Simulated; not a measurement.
# Single-point calculation, with input and output: HfO$_{2}$

- system: HfO$_{2}$ (Cm, 3 atoms in the cell)
- method: DFT r2SCAN, scalar-relativistic, plane waves, PAW, no spin polarisation

The structure derives from an entry of the Crystallography Open Database. It belongs to a series of runs on one base structure; here: atom 2 (O) moved by (-0.150, +0.000) A along [1 1 0] and z. Figures and captions count atoms from 1; the log counts them from 0 in places.

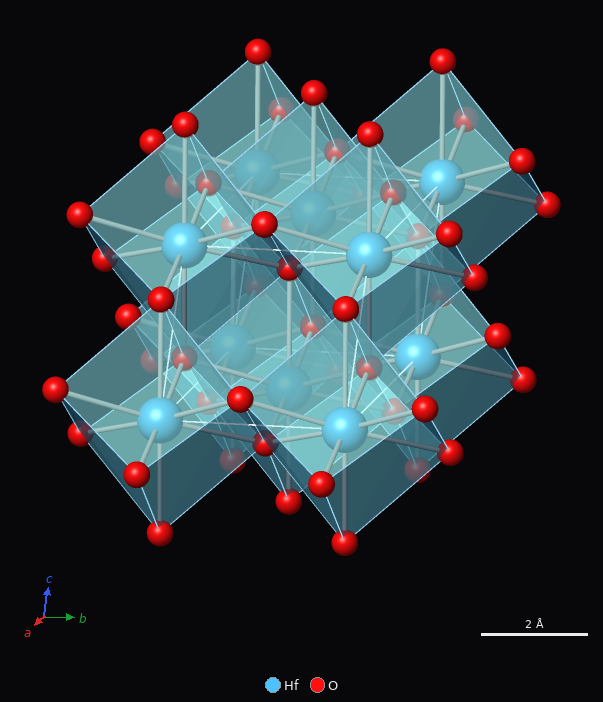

Figure 1. The input geometry (polyhedral view of the cell 2 times as large as that of the calculation, set on its symmetry axes, seen slightly off an axis; polyhedra are completed across the faces of the cell). An atom can appear more than once, as a periodic image.

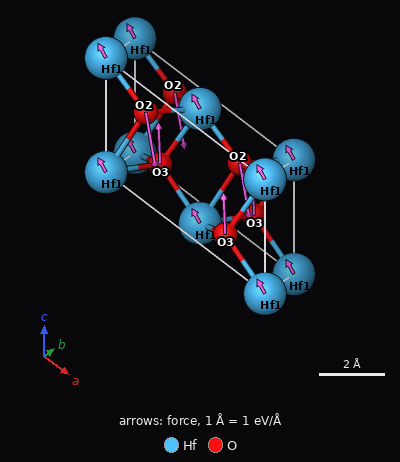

Figure 2. Forces on the atoms as pink arrows (ball-and-stick view of the cell 2 times as large as that of the calculation, set on its symmetry axes, seen slightly off an axis; atoms are numbered from 1 in the order of the input). The largest act on O2 (1.84 eV/Å); O3 (1.35 eV/Å). The geometry is not a stationary point of this energy.

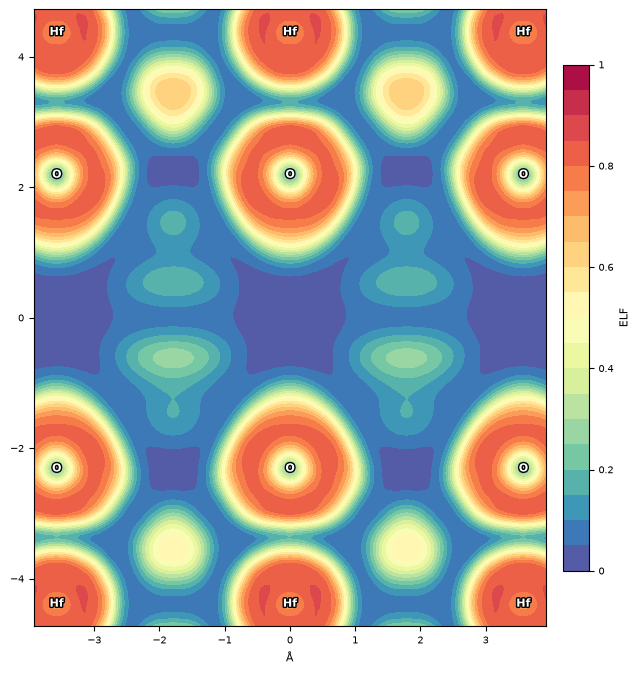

Figure 3. Electron localisation function on the (101) plane of the conventional cell. Hf–O (2.07 Å): the ELF peaks at about 0.85 in the valence shell of O, 0.6 Å from its nucleus, and drops to about 0.20 between the two atoms. Hf–O (2.19 Å): the ELF peaks at about 0.85 in the valence shell of O, 0.7 Å from its nucleus, and drops to about 0.15 between the two atoms. The strong features right at Hf lie inside the PAW spheres (semicore, d or f shells) and say nothing about bonding. Core electrons are frozen (PAW), so the fields are smoothed inside the atomic spheres.

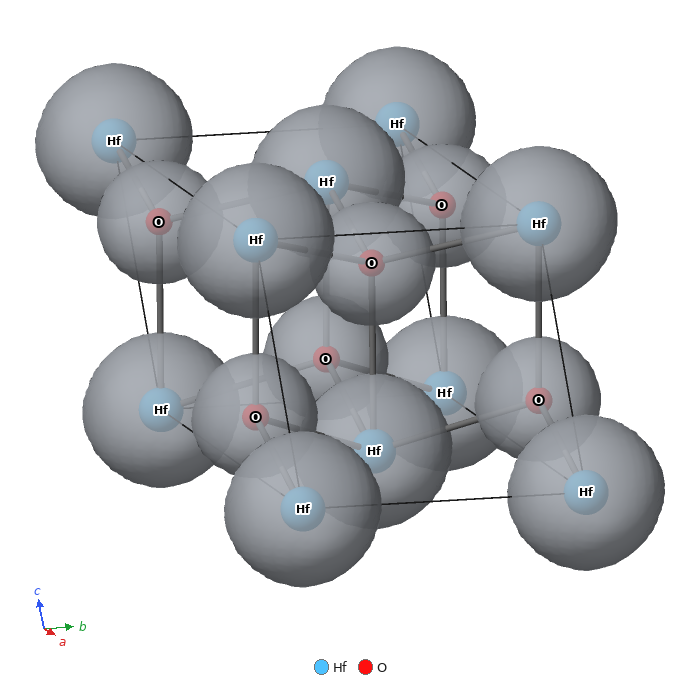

Figure 4. Isosurface of the valence charge density (pseudo) at 1 e/Å³ (grey), seen slightly off an axis. Sticks mark near contacts. The outline is the cell set on symmetry axes. At this value the density breaks into separate islands; it holds about 80 % of the electrons treated as valence (semicore included). It is pinched off along the Hf–O (2.07 Å), Hf–O (2.19 Å) and Hf–O (2.31 Å) contacts. On the grid the lowest density along these lines, outside the cores, is 0.75 e/Å³ (Hf–O, 2.07 Å), 0.55 e/Å³ (Hf–O, 2.19 Å) and 0.4 e/Å³ (Hf–O, 2.31 Å).

The input that produced these results follows, with the program's output.

**Input**
```yaml
crystal:
  lattice:
    - [0.0, 2.5291609878, 2.5291609878]
    - [2.5291609878, 0.0, 2.5291609878]
    - [2.5291609878, 2.5291609878, 0.0]
  atoms:
    - { symbol: Hf, position: [0.0, 0.0, 0.0] }
    - { symbol: O, position: [0.25, 0.25, 0.2080627656] }
    - { symbol: O, position: [0.75, 0.75, 0.75] }
basis:
  ecutwfc: 500
kpoints:
  mp_grid: { grid: [8, 8, 8] }
hamiltonian:
  xc: r2scan
scf:
  occupations: { method: gaussian, width: 0.05 }
output:
  forces: true
  stress: true
  eigenvalues: true
  write_density: true
  write_potential: true
  elf: true
  volumetric_format: npy
```

Command:
```bash
dft run input.yaml --threads 2 --pin off --max-ram 5120MiB --backend cpu --events-out ev --progress --plain --runs-dir out
```

**Log**
```
Engine: dft, x86_64-unknown-linux-gnu
Pseudopotentials: kind: paw
Pseudopotential: Hf, paw, valence charge 26, recommended cutoff 500 eV (meta_gga), Hf.paw
Pseudopotential: O, paw, valence charge 6, recommended cutoff 500 eV (meta_gga), O.paw
Functional definition: r2SCAN
  parameter k0 = 0.174
  parameter k1 = 0.065
  parameter a1 = 4.9479
  exchange = r2scan_x(k0 = k0, k1 = k1, a1 = a1)
  correlation = r2scan_c
Crystal: 3 atoms, lattice volume = 32.356 Å³
Basis set: ecut = 500 eV, 869 PW (Γ), exchange–correlation on 108×108×108 points (64 copies of the dense FFT grid, shifted against one another)
Bands: 23, of which v1, the nominal top of the filled ones, is band 19 counted from 1 (18 counted from 0)
Symmetry: 2 space group operations
Space group: Cm (ITA 8), of the structure as read, at distance tolerance 3.2e-5 Å
k-points: 150 of 512 (time reversal used)
Non-local potential: Hf, projectors of the file, l = 0: 3, l = 1: 2, l = 2: 2, l = 3: 3
Non-local potential: O, projectors of the file, l = 0: 2, l = 1: 2, l = 2: 1
PAW form: soft (Blöchl's): semilocal exchange-correlation on the pseudo side does not see the compensation charge
PAW frozen core: Hf, regenerated for the run's functional (the file was generated under x = pbe(κ = 0.804, μ = 0.2195149727645171), c = pbe(β = 0.06672455060314922))
PAW frozen core: O, regenerated for the run's functional (the file was generated under x = pbe(κ = 0.804, μ = 0.2195149727645171), c = pbe(β = 0.06672455060314922))
PAW one-centre angular grid: Hf, 974 points (default); XC on 160 Gauss nodes
PAW one-centre angular grid: O, 302 points (default); XC on 160 Gauss nodes
Initial density: superposition of atomic densities (neutral atoms: chi_scale 0, normalization atom), corrected by the library's trained network
Initial wavefunctions: pseudopotential atomic-orbital guess
Functional: x = r2scan, c = r2scan; τ floored in thin density (d = 2e-4 eV/Å³)
SCF iter   1: F=—  HF=-16875.993255 eV  |F-HF|=—  |Δ(HF+E_count)|=         —  Δρ=1.18e-2  dr2=4.09e-2  dr2_τ=2.29e-1  ethr=1.77e-3  ⟨swp⟩=4.9  Hψ=12964  notcnv=0
preconditioner: auto → none  [insulator: Δε(μ)=4.484 eV  Ē_g=19.303 eV  σ=0.050 eV  W_gap=1.00  n_scr=14 (ndim 8)  ℏωp=39.2 eV  f_vac=0.060  D(μ)=0.00/eV (n_scr^D=0)  ε∞_Penn≈5.1]
SCF iter   2: F=—  HF=-16876.056085 eV  |F-HF|=—  |Δ(HF+E_count)|=   6.28e-2  Δρ=6.13e-3  dr2=3.64e-3  dr2_τ=2.49e-3  ethr=1.08e-4  ⟨swp⟩=2.0  Hψ=8107  notcnv=0
SCF iter   3: F=—  HF=-16876.056135 eV  |F-HF|=—  |Δ(HF+E_count)|=   4.92e-5  Δρ=2.51e-3  dr2=9.10e-4  dr2_τ=1.37e-4  ethr=9.58e-6  ⟨swp⟩=2.0  Hψ=5699  notcnv=0
SCF iter   4: F=—  HF=-16876.056421 eV  |F-HF|=—  |Δ(HF+E_count)|=   2.87e-4  Δρ=1.38e-3  dr2=4.06e-4  dr2_τ=6.84e-5  ethr=2.39e-6  ⟨swp⟩=2.0  Hψ=6091  notcnv=0
SCF iter   5: F=—  HF=-16876.056288 eV  |F-HF|=—  |Δ(HF+E_count)|=   1.33e-4  Δρ=2.70e-4  dr2=2.05e-5  dr2_τ=1.62e-6  ethr=1.07e-6  ⟨swp⟩=2.0  Hψ=5410  notcnv=0
SCF iter   6: F=—  HF=-16876.056283 eV  |F-HF|=—  |Δ(HF+E_count)|=   4.70e-6  Δρ=1.23e-4  dr2=4.33e-6  dr2_τ=5.22e-7  ethr=5.38e-8  ⟨swp⟩=2.0  Hψ=5730  notcnv=0
SCF iter   7: F=—  HF=-16876.056282 eV  |F-HF|=—  |Δ(HF+E_count)|=   7.26e-7  Δρ=5.52e-5  dr2=8.53e-7  dr2_τ=6.17e-8  ethr=1.14e-8  ⟨swp⟩=2.0  Hψ=4221  notcnv=0
SCF iter   8: F=-16876.056282 eV  HF=-16876.056282 eV  |F-HF|=3.09e-8  |Δ(HF+E_count)|=   7.33e-8  Δρ=1.13e-5  dr2=3.91e-8  dr2_τ=5.96e-9  ethr=2.63e-10  ⟨swp⟩=6.7  Hψ=24176  notcnv=0
SCF 1 converged in 8 iterations: F = -16876.056282 eV  dr2 = 3.91e-8
  greatest PAW one-centre occupation: 0.999 electrons in one spin orbital (limit 2), on the Hf atom at site 0 (counted from 0), in its partial waves of l = 3
SCF converged after 8 iterations
Free energy (F): -16876.056282 eV
Harris-Foulkes:  -16876.056282 eV  (|F-HF|=3.09e-8)
Internal energy: -16876.056282 eV  (E = F + TS)
E sigma→0 (E₀):  -16876.056282 eV
Fermi energy:    18.014682 eV
--- Per-component energies (eV) ---
  E_band       = 31.297626
  E_kinetic    = 775.522973
  E_local      = -5726.813203  (includes V_loc(G=0)·N_el)
  E_nonlocal   = -1152.422952
  E_hartree    = 2631.194320
  E_xc         = -431.239761
  E_vxc        = -505.529987  (∫ρ·V_xc dr)
  E_paw        = -7271.263694  (= ΣΔE_a)
  E_vpaw       = 1350.604846  (= ΣTr[D̂ρ^β])
  E_aug_tail   = 0.002018  (compensation charges beyond the density's cutoff)
  E_vtau       = 27.548522  (kinetic-family band-sum trace: ∫τ·v_τ [+ j·A + Jᵃ·Aᵃ] dr)
  E_ewald      = -5701.293623
  E_core_change = 0.257640  (= ΣΔE_core)
  E_smearing   = -0.000000  (= −TS)
  E_closure    = 0.000000  (closes the sum)
  Σ components = -16876.056282   (vs F -16876.056282, Δ=0.00e0)
--- Forces (eV/Å), atoms counted from 1 ---
  atom   1  Hf    -0.33222960    -0.33222960    -0.26817470
  atom   2  O      1.28379364     1.28379364     0.32669810
  atom   3  O     -0.95158408    -0.95158408    -0.05853858
  max |Σ_I F_I| component: 2.00e-5 eV/Å
--- Stress (GPa, compression-positive) ---
        2.342386       0.617886       4.108900
        0.617886       2.342386       4.108900
        4.108902       4.108902       1.240429
  P = ⅓ Tr σ = 1.9751 GPa (19.751 kbar)
--- Band table (eV; the first three rows and the last of 150) ---
  k-point 0: bands = ["-46.7544", "-14.6360", "-14.6034", "-14.5938", "-4.0078", "-1.1227", "4.8737", "4.8809", "4.8838", "4.9312", "4.9517", "4.9715", "5.1435", "10.1544", "10.2683", "10.5152", "15.0553", "15.1781", "15.2502", "20.2859", "20.3410", "22.2039", "26.4648"]
  k-point 1: bands = ["-46.7522", "-14.7042", "-14.6106", "-14.6015", "-3.8248", "-1.2469", "4.8768", "4.8847", "4.8874", "4.9255", "4.9459", "4.9715", "5.1058", "10.2946", "10.3882", "10.9088", "14.6567", "14.9497", "15.0042", "20.4926", "20.6002", "22.8951", "25.7221"]
  k-point 2: bands = ["-46.7470", "-14.8623", "-14.6278", "-14.6202", "-3.4095", "-1.4872", "4.8838", "4.8928", "4.8973", "4.9140", "4.9338", "4.9716", "5.0387", "10.6480", "10.6627", "11.7836", "13.8900", "14.5142", "14.5508", "20.8096", "21.0052", "23.7401", "25.0695"]
  k-point 149: bands = ["-46.7384", "-15.1174", "-14.6851", "-14.6609", "-2.5565", "-1.7799", "4.8851", "4.8885", "4.9101", "4.9332", "4.9352", "4.9390", "4.9456", "11.5502", "11.8197", "12.3921", "13.2500", "13.5483", "13.8596", "20.8842", "21.1372", "23.2049", "25.1118"]
```

**Summary**

- outcome: converged
- space group (tolerance 0.01 Å): Cm (8)
- electrons treated: 38
- free energy: −16876.0563 eV
- Fermi energy: 18.015 eV
- gap on the k-point mesh: 4.32 eV
- pressure: 1.98 GPa
- largest force (length of the vector): 1.845 eV/Å
- hardware: 2 threads of Oxide Virtual Turin-like (Zen 5), 32 GiB of memory available, shared host
- wall time: 17 s (CPU time 32 s)
- peak memory: 0.57 GiB

**Remarks**

Spin–orbit coupling is left out, which matters for Hf.
